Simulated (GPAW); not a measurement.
# How Ba2HN absorbs and reflects light

Wanted: where Ba2HN starts to absorb, how strongly, and its refractive index.

Main program and level: GPAW 26.7.0; DFT, PBE, plane-wave PAW (GPAW data sets), scalar-relativistic, RPA, optical limit.

## (1) The structure

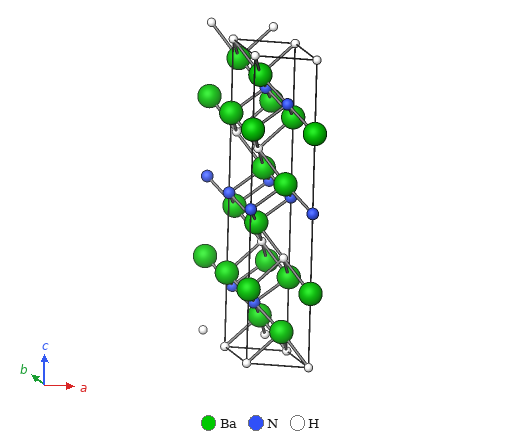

The starting structure, seen slightly off an axis (barium green, nitrogen blue, hydrogen white). 1×2×1 cells are drawn. This picture shows the conventional cell, with its axes. Bonds to atoms that aren't drawn are left out. Some periodic images of atoms are drawn too.

## (2) Ground state

The self-consistent density comes first; it also tells whether there is a gap, which decides the occupations and the need for a Drude term.

This step: DFT, PBE, plane-wave PAW (GPAW data sets), scalar-relativistic, ground state (GPAW 26.7.0).

Input file gs.py:

```python
from ase import Atoms
from ase.dft.bandgap import bandgap
from gpaw import GPAW, PW, FermiDirac

atoms = Atoms(['Ba', 'Ba', 'N', 'H'],
              cell=[[2.013000000018, 1.162206091889, 6.831000000000],
                    [-2.013000000018, 1.162206091889, 6.831000000000],
                    [0.000000000000, -2.324412183779, 6.831000000000]],
              scaled_positions=[[0.759960000000, 0.759960000000, 0.759960000000],
                                [0.240040000000, 0.240040000000, 0.240040000000],
                                [0.500000000000, 0.500000000000, 0.500000000000],
                                [0.000000000000, 0.000000000000, 0.000000000000]],
              pbc=[True, True, True])
atoms.calc = GPAW(mode=PW(500), xc='PBE', kpts={'size': (7, 7, 7), 'gamma': True},
                  occupations=FermiDirac(0.05), maxiter=150, txt='gs.txt')
print('energy (eV)', atoms.get_potential_energy())
print('Fermi level (eV)', atoms.calc.get_fermi_level())
print('valence electrons', atoms.calc.get_number_of_electrons())
print('gap (eV)', bandgap(atoms.calc, output=None)[0])
print('direct gap (eV)', bandgap(atoms.calc, direct=True, output=None)[0])
atoms.calc.write('gs.gpw')
```

On the command line:

```bash
$ OMP_NUM_THREADS=1 python gs.py
```

Numbers of over 12 decimals in the logs are rounded to 6 here.

What it wrote:

```text
__  _  _
 | _ |_)|_||  |
 |__||  | ||/\| - 26.7.0

Versions:
  Python: 3.12.14
  ASE:    3.29.0
  Numpy:  2.5.5
  Scipy:  1.18.1
  Libxc:  7.0.0

Input parameters:
  mode=PW(ecut=500.0),
  kpts=MonkhorstPack(size=(7, 7, 7), gamma=True),
  maxiter=150,
  occupations=Occupations(name='fermi-dirac', width=0.05, fixmagmom=False),
  xc=XC(name='PBE')

Diagonalizing LCAO Hamiltonian
Converting LCAO to pw mode

       Ba

       N

       Ba

       H

Atoms  # Å, Bohr magnetons
|   | symbol |        x |         y |         z |    initial magnetic moments |
| 0 |     Ba | 0.000000 | -0.000000 | 15.573860 | ( 0.0000,  0.0000,  0.0000) |
| 1 |     Ba | 0.000000 | -0.000000 |  4.919140 | ( 0.0000,  0.0000,  0.0000) |
| 2 |      N | 0.000000 | -0.000000 | 10.246500 | ( 0.0000,  0.0000,  0.0000) |
| 3 |      H | 0.000000 |  0.000000 |  0.000000 | ( 0.0000,  0.0000,  0.0000) |

Unit cell  # Å
| periodic |         x |         y |        z |  lengths |    angles |
|      yes |  2.013000 |  1.162206 | 6.831000 | 7.215639 | 32.398359 |
|      yes | -2.013000 |  1.162206 | 6.831000 | 7.215639 | 32.398359 |
|      yes |  0.000000 | -2.324412 | 6.831000 | 7.215639 | 32.398359 |

Number of symmetries: 12
Symmetry operations  # r_c * U_cc + t_c -> r_c
|    | kind |            matrix            |
|  0 |  E   |  1, 0, 0,  0, 1, 0,  0, 0, 1 |
|  1 |  σ   |  1, 0, 0,  0, 0, 1,  0, 1, 0 |
|  2 |  σ   |  0, 1, 0,  1, 0, 0,  0, 0, 1 |
|  3 |  C3  |  0, 1, 0,  0, 0, 1,  1, 0, 0 |
|  4 |  C3  |  0, 0, 1,  1, 0, 0,  0, 1, 0 |
|  5 |  σ   |  0, 0, 1,  0, 1, 0,  1, 0, 0 |
|  6 |  C2  |  0, 0,-1,  0,-1, 0, -1, 0, 0 |
|  7 |  S6  |  0, 0,-1, -1, 0, 0,  0,-1, 0 |
|  8 |  S6  |  0,-1, 0,  0, 0,-1, -1, 0, 0 |
|  9 |  C2  |  0,-1, 0, -1, 0, 0,  0, 0,-1 |
| 10 |  C2  | -1, 0, 0,  0, 0,-1,  0,-1, 0 |
| 11 |  i   | -1, 0, 0,  0,-1, 0,  0, 0,-1 |

BZ-sampling:
  Number of BZ points: 343
  Number of IBZ points: 44

  Monkhorst-Pack size: [7, 7, 7]
  Monkhorst-Pack shift: [0, 0, 0]

K-points  # in reciprocal-cell coordinates
|     |                                coordinates |     weight |
|   0 | (  0.00000000,   0.00000000,   0.00000000) | 0.00291545 |
|   1 | (  0.14285714,   0.00000000,  -0.14285714) | 0.01749271 |
|   2 | (  0.14285714,   0.00000000,   0.00000000) | 0.01749271 |
|   3 | (  0.14285714,   0.14285714,  -0.14285714) | 0.01749271 |
|   4 | (  0.14285714,   0.14285714,   0.00000000) | 0.01749271 |
|   5 | (  0.14285714,   0.14285714,   0.14285714) | 0.00583090 |
|   6 | (  0.28571429,  -0.14285714,  -0.14285714) | 0.01749271 |
|   7 | (  0.28571429,   0.00000000,  -0.28571429) | 0.01749271 |
|   8 | (  0.28571429,   0.00000000,  -0.14285714) | 0.03498542 |
|   9 | (  0.28571429,   0.00000000,   0.00000000) | 0.01749271 |
| ... |                                            |            |
|  43 | (  0.42857143,   0.42857143,   0.42857143) | 0.00583090 |

Plane wave coefficients: 2464
Cutoff: 500.0 eV

Spin-components: 1 (collinear spins)
Bands:           15
Projectors:      20
Spin-degeneracy: 2
Datatype:        complex128

Parallelization:
  kpt:    1
  domain: 1
  band:   1

Density:
  Valence electrons: 26.0
  Components: 1
  Grid points: [40 40 40]
  Charge: 0.0  # |e|

Potential:
  Grid points: [40 40 40]

species:
  Ba:
    name:    Barium
    id:
    Z:       56.0
    valence: 10
    core:    46
    charge:  0.0  # [|e|]
    compensation charges:
      type: gauss
      rc: 0.37  # [Å]
      lmax: 2
    cutoffs:
      filter: 2.06  # [Å]
      core: 2.33  # [Å]
    projectors
    | kind |    occ | energy [eV] | rcut [Å] |
    |   5s |  2.000 |     -33.644 |    1.164 |
    |   6s |  2.000 |      -3.229 |    1.164 |
    |   5p |  6.000 |     -18.744 |    1.164 |
    |    p |        |       0.000 |    1.164 |
    |    d |        |       0.000 |    1.164 |
    |    d |        |      27.211 |    1.164 |

    Using partial waves for Ba as LCAO basis

  N:
    name:    Nitrogen
    id:
    Z:       7.0
    valence: 5
    core:    2
    charge:  0.0  # [|e|]
    compensation charges:
      type: gauss
      rc: 0.18  # [Å]
      lmax: 2
    cutoffs:
      filter: 1.11  # [Å]
      core: 0.96  # [Å]
    projectors
    | kind |    occ | energy [eV] | rcut [Å] |
    |   2s |  2.000 |     -18.583 |    0.603 |
    |   2p |  3.000 |      -7.089 |    0.529 |
    |    s |        |       8.629 |    0.603 |
    |    p |        |      20.123 |    0.529 |
    |    d |        |       0.000 |    0.577 |

    Using partial waves for N as LCAO basis

  H:
    name:    Hydrogen
    id:
    Z:       1.0
    valence: 1
    core:    0
    charge:  0.0  # [|e|]
    compensation charges:
      type: gauss
      rc: 0.15  # [Å]
      lmax: 2
    cutoffs:
      filter: 0.85  # [Å]
      core: 0.53  # [Å]
    projectors
    | kind |    occ | energy [eV] | rcut [Å] |
    |   1s |  1.000 |      -6.494 |    0.476 |
    |    s |        |      20.717 |    0.476 |
    |    p |        |       0.000 |    0.476 |

    Using partial waves for H as LCAO basis

Reference energy: -444049.896689  # eV

eigensolver:
  PPCG
  Converge bands: occupied
  niter=2

density mixing:
  MSR1-Mixer
  Pratt-step length: 0.05
  Maximum mixing coefficient: 0.75
  Old densities: 10
  SVD Regularization: 0.005
  Good broyden scale: 1.0
  Trust region scale: 1.0
  Backstep threshold: 4.0
  History deletion threshold: 6.0
  Fourier metric: weight=20.0, sigma=0.015

occupation numbers:
  Fermi-Dirac:
    width: 0.0500  # eV

poisson solver:
  ecut: 4000.0  # eV

xc functional:
  name: PBE with 2 nearest neighbor stencil

convergence criteria:
- Maximum [total energy] change in last 3 cyles: 0.0005 eV / valence electron
- Maximum integral of absolute [dens]ity change: 0.0001 electrons / valence electron
- Maximum integral of absolute [eigenst]ate change: 4e-08 eV^2 / valence electron
maximum number of iterations: 150

SCF iterations
|iter     |      energy | eigst |  dens |
|iter:   1||  -20.504132 | -0.09 |       |
|iter:   2||  -19.261425 | -1.20 | -0.81 |
|iter:   3||  -16.980782 | -0.23 | -0.87 |
|iter:   4||  -16.879240 | -1.33 | -1.26 |
|iter:   5||  -16.861662 | -2.52 | -1.51 |
|iter:   6||  -16.867347 | -2.81 | -2.06 |
|iter:   7||  -16.866919c| -3.16 | -2.48 |
|iter:   8||  -16.866935c| -4.55 | -2.92 |
|iter:   9||  -16.866951c| -5.07 | -3.46 |
|iter:  10||  -16.866946c| -6.01 | -3.78 |
|iter:  11||  -16.866947c| -6.42 | -4.30c|
|iter:  12||  -16.866947c| -7.62c| -4.53c|

Converged in 12 steps
SCF loop duration: 95.526 s (7.961 s/step)
Energy contributions relative to reference atoms: (reference = -444049.896689)

Energy contributions:
  Kinetic:          13.763241
  Coulomb:          -8.036230
  Zero:             -0.183242
  External:          0.000000
  Xc:              -22.410715
  Entropy:          -0.000001
  Spinorbit:         0.000000
  ----------------------------
  Free energy:     -16.866947
  Extrapolated:    -16.866947

dipole moment: (0.000000, 0.000000, -10.083232)  # |e|*Ang

Fermi level: 7.231
Eigenvalues  # (at kpt = [0.000, 0.000, 0.000])
| band index |      eig [eV] | occ [0-2] |
|          0 |       -20.334 |     2.000 |
|        ... |               |           |
|          5 |        -5.072 |     2.000 |
|          6 |        -5.032 |     2.000 |
|          7 |        -5.032 |     2.000 |
|          8 |        -3.448 |     2.000 |
|          9 |         3.726 |     2.000 |
|         10 |         5.156 |     2.000 |
|         11 |         6.004 |     2.000 |
|         12 |         6.004 |     2.000 |
|         13 |         9.938 |     0.000 |
|         14 |         9.994 |     0.000 |

Gap: 1.183 eV
Transition (v -> c):
  (s=0, k=27, n=12, [0.43, 0.14, -0.29]) -> (s=0, k=40, n=13, [0.43, 0.43, 0.00])
Direct/indirect transitions are different
Direct gap: 1.340 eV
Transition at: (s=0, k=39, n=12, [0.43, 0.43, -0.14])

--- standard output ---
energy (eV) -16.866947
Fermi level (eV) 7.231275
valence electrons 26.0
gap (eV) 1.182727
direct gap (eV) 1.340321
```

Run time: 100 s. Hardware: 1 thread of Arm Neoverse V1, shared host; peak memory 0.26 GiB.

Numbers from this step:

| Quantity | Value |
| --- | --- |
| energy | -16.87 eV |
| Fermi energy | 7.231 eV |
| gap on the k-mesh | 1.183 eV |
| direct gap on the mesh | 1.340 eV |
| electrons | 26 |

There is a gap, 1.18 eV on this mesh (points off the mesh can give less), so no carriers' term is needed.

## (3) Bands for the response

At the fixed density, many empty bands are solved on the mesh of the response, since the spectrum sums over them.

This step: DFT, PBE, plane-wave PAW (GPAW data sets), scalar-relativistic, bands at fixed density (GPAW 26.7.0).

Input file nscf.py:

```python
from ase.dft.bandgap import bandgap
from gpaw import GPAW, FermiDirac

calc = GPAW('gs.gpw').fixed_density(kpts={'size': (9, 9, 9), 'gamma': True}, nbands=65, convergence={'bands': 59},
                                    occupations=FermiDirac(0.001), txt='nscf.txt')
print('gap (eV)', bandgap(calc, output=None)[0])
print('direct gap (eV)', bandgap(calc, direct=True, output=None)[0])
print('top band over the Fermi level (eV)', min(calc.get_eigenvalues(kpt=k)[58] for k in range(len(calc.get_ibz_k_points()))) - calc.get_fermi_level())
calc.write('full.gpw', mode='all')
```

On the command line:

```bash
$ OMP_NUM_THREADS=1 python nscf.py
```

What it wrote:

```text
Diagonalizing LCAO Hamiltonian
Converting LCAO to pw mode
convergence criteria:
- Maximum integral of absolute [eigenst]ate change: 4e-08 eV^2 / valence electron
maximum number of iterations: 150

SCF iterations
|iter     |      energy | eigst |  dens |
|iter:   1||             | +3.76 |       |
|iter:   2||             | +2.51 |       |
|iter:   3||             | +1.41 |       |
|iter:   4||             | +0.06 |       |
|iter:   5||             | -0.94 |       |
|iter:   6||             | -1.90 |       |
|iter:   7||             | -2.57 |       |
|iter:   8||             | -3.42 |       |
|iter:   9||             | -4.09 |       |
|iter:  10||             | -4.95 |       |
|iter:  11||             | -5.61 |       |
|iter:  12||             | -6.38 |       |
|iter:  13||             | -6.78 |       |
|iter:  14||             | -7.15 |       |
|iter:  15||             | -7.44c|       |
SCF steps: 15
  __  _  _
 | _ |_)|_||  |
 |__||  | ||/\| - 26.7.0

Versions:
  Python: 3.12.14
  ASE:    3.29.0
  Numpy:  2.5.5
  Scipy:  1.18.1
  Libxc:  7.0.0

Input parameters:
  mode=PW(ecut=500.0),
  convergence={'bands': 59},
  gpts=array([40, 40, 40]),
  kpts=MonkhorstPack(size=(9, 9, 9), gamma=True),
  maxiter=150,
  nbands=65,
  occupations=Occupations(name='fermi-dirac', width=0.001, fixmagmom=False),
  parallel={},
  xc=XC(name='PBE')

--- standard output ---
gap (eV) 1.125272
direct gap (eV) 1.339222
top band over the Fermi level (eV) 26.771417
```

The job ended after 14 min (1 thread; peak memory 0.49 GiB).

Read-outs, printed or worked out from the files:

- gap on the k-mesh: 1.125 eV
- direct gap on the mesh: 1.339 eV

## (4) Dielectric function, RPA

Local fields let the induced charge screen the field inside the cell, which as a rule lowers ε, most along directions where the density is uneven.

This step: DFT, PBE, plane-wave PAW (GPAW data sets), scalar-relativistic, RPA, optical limit (GPAW 26.7.0).

Input file df.py:

```python
from gpaw.response.df import DielectricFunction

df = DielectricFunction('full.gpw', frequencies={'type': 'nonlinear', 'domega0': 0.03, 'omega2': 8},
                        ecut=60,
                        eta=0.1,
                        nbands=59,
                        txt='df.txt')
for direction in ['x', 'z']:
    df.get_dielectric_function(xc='RPA', direction=direction, filename=f'df_{direction}.csv')
```

On the command line:

```bash
$ OMP_NUM_THREADS=1 python df.py
```

What it wrote:

```text
Using integrator: PointIntegrator
NonLinearFrequencyDescriptor(from 0.000 to 57.539 eV, 483 points)
Nonperiodic BCs:  [False False False]
Using integrator: PointIntegrator
NonLinearFrequencyDescriptor(from 0.000 to 57.539 eV, 483 points)
Nonperiodic BCs:  [False False False]

Calculating chi0 body with:
    Ground state adapter containing:
    Number of spins: 1
    Number of kpoints: 729
    Number of irreducible kpoints: 85
    Number of completely occupied states: 13
    Number of partially occupied states: 13

    Linear response parametrization:
    q_c: [0.0, 0.0, 0.0]
    Number of frequency points: 483
    Planewave cutoff: 60.0
    Number of bands: 59
    Number of planewaves: 111
    Broadening (eta): 0.1

Integrating chi0 body.

Symmetries of q_c:
    Direct symmetries (Uq -> q): 12
    Indirect symmetries (TUq -> q): 0
In total 12 allowed symmetries.

85 groups of equivalent kpoints. 88.340192% reduction.

Integral kind: spectral function

Calculating chi0 optical extensions with:
    Ground state adapter containing:
    Number of spins: 1
    Number of kpoints: 729
    Number of irreducible kpoints: 85
    Number of completely occupied states: 13
    Number of partially occupied states: 13

    Linear response parametrization:
    Number of frequency points: 483
    Planewave cutoff: 60.0
    Number of bands: 59
    Number of planewaves: 111
    Broadening (eta): 0.1
Integrating chi0 head and wings.

Symmetries of q_c:
    Direct symmetries (Uq -> q): 12
    Indirect symmetries (TUq -> q): 0
In total 12 allowed symmetries.

85 groups of equivalent kpoints. 88.340192% reduction.

Integral kind: spectral function wings
```

Run time: 2.6 min. Hardware: 1 thread; peak memory 0.57 GiB.

Read-outs, printed or worked out from the files:

```
electronic dielectric constant ε∞, mean over x, y and z (by symmetry where fewer were run) : 6.382
main peak of Im epsilon, first axis                                                        : 3.092 eV
```

The Im ε has structure finer than the step of the table below, so its rows give means over 1 eV, whole bins alone (the curve runs from 0 to 21.9 eV). Peaks (eV: height): E ∥ x 3.1: 6.54, 4.9: 5.50; E ∥ z 2.5: 7.00, 3.3: 6.55, 6.4: 4.97.

Values under the direct gap are tails of Lorentzian lines. Table of Im ε by photon energy; means over each step:

| photon energy (eV) | E ∥ x | E ∥ z |
| --- | --- | --- |
| 1 | 0.282 | 0.231 |
| 2 | 3.46 | 2.99 |
| 3 | 5.82 | 5.62 |
| 4 | 4.76 | 2.90 |
| 5 | 4.99 | 2.64 |
| 6 | 4.03 | 3.82 |
| 7 | 3.00 | 4.09 |
| 8 | 2.68 | 3.50 |
| 9 | 1.58 | 1.49 |
| 10 | 1.01 | 0.917 |
| 11 | 0.815 | 0.569 |
| 12 | 0.627 | 0.508 |
| 13 | 0.720 | 0.649 |
| 14 | 1.31 | 1.00 |
| 15 | 1.15 | 1.23 |
| 16 | 1.23 | 0.993 |
| 17 | 1.15 | 1.04 |
| 18 | 1.02 | 1.12 |
| 19 | 0.943 | 0.890 |
| 20 | 0.988 | 1.01 |
| 21 | 1.13 | 1.33 |

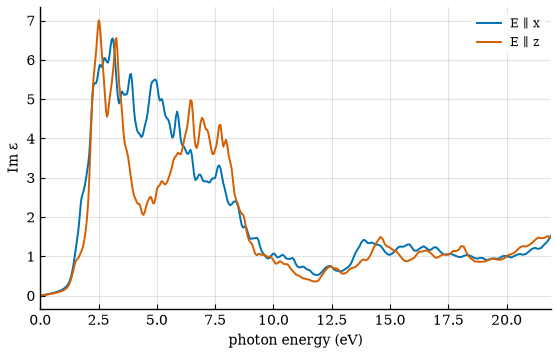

Im ε against photon energy.

The Re ε by photon energy:

| photon energy (eV) | E ∥ x | E ∥ z |
| --- | --- | --- |
| 0 | 6.63 | 5.88 |
| 2 | 8.78 | 8.84 |
| 4 | 2.25 | 1.74 |
| 6 | 0.394 | 2.94 |
| 8 | -0.282 | -0.535 |
| 10 | 0.368 | 0.0903 |
| 12 | 1.03 | 1.18 |
| 14 | 1.20 | 1.51 |
| 16 | 0.883 | 1.18 |
| 18 | 0.809 | 0.999 |
| 20 | 0.867 | 1.13 |

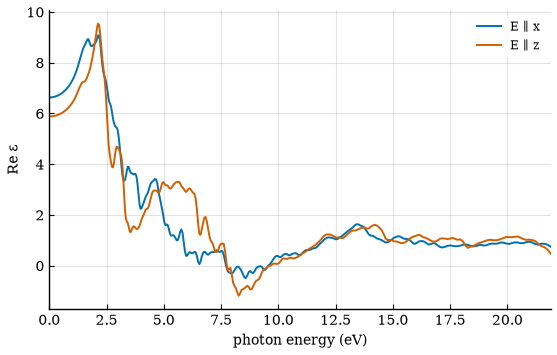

Re ε, plotted against photon energy.

The reflectivity at normal incidence has structure finer than the step of the table below, so its rows give means over 1 eV, whole bins alone (the curve runs from 0 to 21.9 eV). Peaks (eV: height): E ∥ x 2.2: 28.7, 5.0: 26.7, 5.9: 26.9, 7.8: 26.0, 8.6: 26.6; E ∥ z 2.5: 29.9, 3.3: 29.1, 6.5: 25.2, 8.3: 35.3.

The reflectivity at normal incidence by photon energy; means over each step:

| photon energy (eV) | E ∥ x (%) | E ∥ z (%) |
| --- | --- | --- |
| 1 | 21.5 | 19.1 |
| 2 | 26.7 | 25.6 |
| 3 | 26.7 | 26.1 |
| 4 | 22.9 | 15.7 |
| 5 | 25.0 | 14.5 |
| 6 | 24.3 | 19.4 |
| 7 | 20.8 | 23.2 |
| 8 | 23.7 | 30.0 |
| 9 | 21.5 | 29.1 |
| 10 | 11.3 | 13.8 |
| 11 | 6.59 | 6.00 |
| 12 | 2.45 | 1.59 |
| 13 | 2.72 | 2.24 |
| 14 | 6.49 | 4.40 |
| 15 | 5.75 | 6.40 |
| 16 | 6.56 | 4.43 |
| 17 | 6.71 | 4.96 |
| 18 | 5.74 | 6.01 |
| 19 | 5.02 | 4.13 |
| 20 | 5.01 | 4.53 |
| 21 | 6.12 | 7.27 |

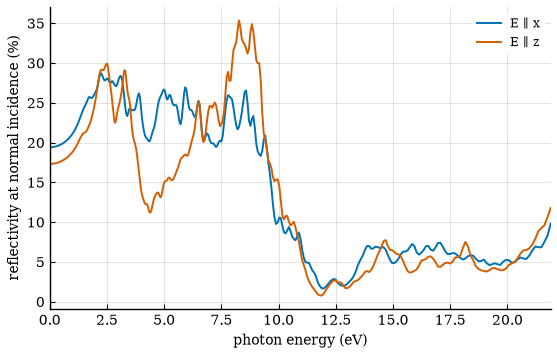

Reflectivity at normal incidence, plotted against photon energy.

The Im ε, E ∥ x has structure finer than the step of the table below, so its rows give means over 1 eV, whole bins alone (the curve runs from 0 to 21.9 eV). Peaks (eV: height): without local fields 3.1: 7.06, 3.8: 6.17, 4.8: 6.62, 13.8: 3.11; with local fields 3.1: 6.54, 4.9: 5.50.

Values under the direct gap are tails of Lorentzian lines. Im ε, E ∥ x against photon energy; means over each step:

| photon energy (eV) | without local fields | with local fields |
| --- | --- | --- |
| 1 | 0.348 | 0.282 |
| 2 | 4.14 | 3.46 |
| 3 | 6.32 | 5.82 |
| 4 | 5.30 | 4.76 |
| 5 | 5.65 | 4.99 |
| 6 | 4.31 | 4.03 |
| 7 | 3.17 | 3.00 |
| 8 | 2.71 | 2.68 |
| 9 | 1.62 | 1.58 |
| 10 | 1.05 | 1.01 |
| 11 | 0.801 | 0.815 |
| 12 | 0.929 | 0.627 |
| 13 | 1.26 | 0.720 |
| 14 | 2.65 | 1.31 |
| 15 | 2.10 | 1.15 |
| 16 | 2.14 | 1.23 |
| 17 | 1.91 | 1.15 |
| 18 | 1.93 | 1.02 |
| 19 | 2.01 | 0.943 |
| 20 | 1.58 | 0.988 |
| 21 | 0.920 | 1.13 |

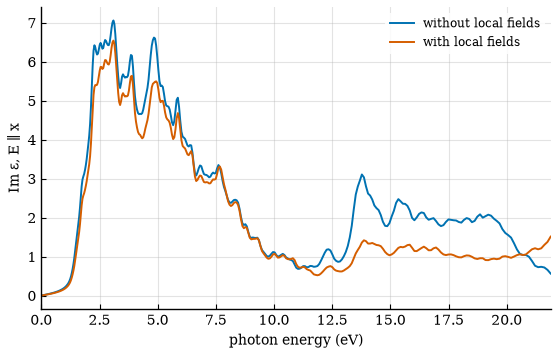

Im ε, E ∥ x, plotted against photon energy.

Refractive index n and extinction k against photon energy:

| photon energy (eV) | n, E ∥ x | k, E ∥ x | n, E ∥ z | k, E ∥ z |
| --- | --- | --- | --- | --- |
| 0.0 | 2.58 | 0 | 2.43 | 0 |
| 2.5 | 2.85 | 1.01 | 2.78 | 1.25 |
| 5.0 | 1.94 | 1.39 | 1.94 | 0.694 |
| 7.5 | 1.35 | 1.11 | 1.53 | 1.22 |
| 10.0 | 0.865 | 0.617 | 0.703 | 0.635 |
| 12.5 | 1.08 | 0.340 | 1.10 | 0.330 |
| 15.0 | 1.13 | 0.462 | 1.13 | 0.540 |
| 17.5 | 1.03 | 0.512 | 1.13 | 0.459 |
| 20.0 | 1.05 | 0.479 | 1.15 | 0.435 |

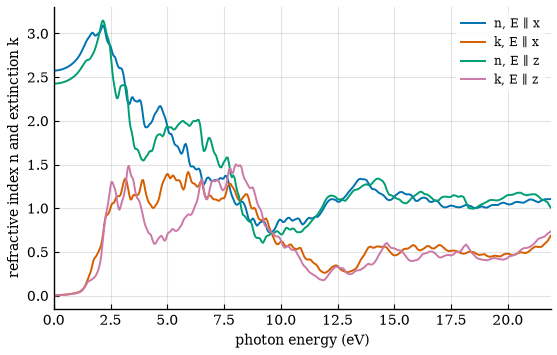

Refractive index n and extinction k, plotted against photon energy.

From ε follow the optical constants at some laser and lamp lines:

| wavelength (nm) | n x | k x | R (%) x | 1/α x | n z | k z | R (%) z | 1/α z |
| --- | --- | --- | --- | --- | --- | --- | --- | --- |
| 1550 | 2.65 | 0.021 | 20.4 | 5.8 µm | 2.49 | 0.018 | 18.2 | 6.8 µm |
| 800 | 2.96 | 0.220 | 24.7 | 289 nm | 2.70 | 0.167 | 21.3 | 381 nm |
| 633 | 3.00 | 0.496 | 26.1 | 102 nm | 2.95 | 0.293 | 24.7 | 172 nm |
| 405 | 2.54 | 1.281 | 28.3 | 25 nm | 2.41 | 1.121 | 25.2 | 29 nm |
| 365 | 2.24 | 1.100 | 23.4 | 26 nm | 1.91 | 1.386 | 26.5 | 21 nm |
| 308 | 1.93 | 1.212 | 23.2 | 20 nm | 1.57 | 0.808 | 13.5 | 30 nm |
| 248 | 1.94 | 1.390 | 26.6 | 14 nm | 1.94 | 0.694 | 14.9 | 28 nm |

Below the direct gap, k and the depth come from the tails of the Lorentzian lines, not from transitions.

Rows near the edge hang on the gap, which this functional as a rule makes too small, and phonon-assisted absorption is left out.

## (5) What came out

```
electronic dielectric constant ε∞, mean over x, y and z (by symmetry where fewer were run) (RPA) : 6.38
main peak of Im epsilon, first axis                                                              : 3.09 eV
```

In words: At this level (PBE, RPA) Ba2HN has a mean ε∞ = 6.38 and n = 2.65 at 1550 nm (E ∥ x), and Im ε peaks at 3.1 eV (E ∥ x). On the mesh the gap is 1.13 eV and the least direct gap 1.34 eV, so on this mesh the band edges lie at different points. Local fields change the static value along x from 7.40 to 6.63 (-10 %). Distinct maxima of Im ε, read by a parabola through the highest points, lie at 3.09 eV (6.5), 3.87 eV (5.7), 4.92 eV (5.5) and 5.87 eV (4.7) for E ∥ x. The static values by axis are 6.63 (x), 5.88 (z). Excitons and phonon-assisted transitions are missing; PBE gaps are as a rule too small, which pulls the onset down and ε∞ up. Spin-orbit coupling is left out although heavy atoms are present. The sum runs over mesh points, so small or evenly spaced maxima can still be ripples of the mesh.

[Machine, clock and banner lines and Python warnings are left out of the logs.]

[Logs are printed without paths, hosts, clocks, repeated set-up lines and the standing remarks that a program may print on its own settings, such as how far it seeks lower states.]

[Hosts, paths, dates, database ids (printed as entryN), source tags and the programs' standing remarks are cut or masked in the printed files.]
